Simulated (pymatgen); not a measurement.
# Mn₄B: X-ray and neutron lines compared

Mn₄B, orthorhombic, space group F222 (No. 22), with a = 4.045 Å, b = 7.061 Å and c = 13.926 Å (computed by DFT). Both patterns were computed from this one structure by kinematic theory, for Cu Kα radiation (1.5418 Å) and neutrons of 1.1545 Å (nuclear scattering alone). The axis Q = 4π sin θ/λ doesn’t depend on the wavelength, so lines of the same planes stand at the same place.

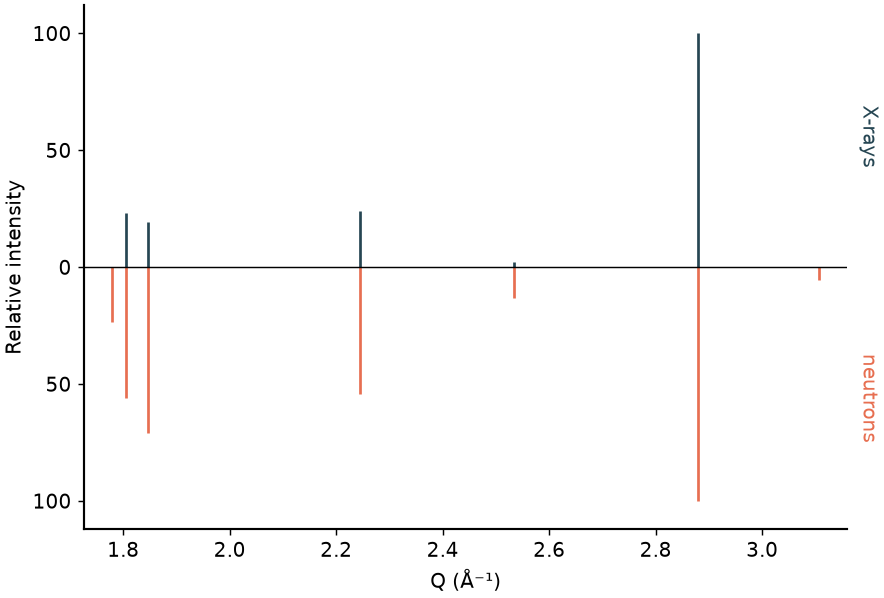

(115), at d = 2.182 Å, is the strongest line with both in the range shown. (111) goes from 19 % with X-rays to 71 % with neutrons. X-rays scatter from electrons, so Mn with 25 of them outweighs B with 5, and the atoms' scattering falls off towards high Q. Neutrons scatter from nuclei, without such a fall-off, and with scattering lengths that have nothing to do with the number of electrons: −3.7 fm for Mn and 5.3 fm for B. The negative sign of Mn means a phase opposite to that of the other nuclei. The X-ray pattern was computed with the atoms at rest, the neutron pattern with B factors of 0.9 to 1.2 Å². Both patterns are scaled to their strongest line in the range shown; lines under about 0.5 % are missing. The run says nothing on whether this crystal structure is the stable one.

Run times and hardware (pymatgen, Mn4B), all on 1 thread of Arm Neoverse V2, shared host:

| run | wall time |
| --- | --- |
| X-ray powder pattern | 1.3 s |
| neutron powder pattern | 1.3 s |
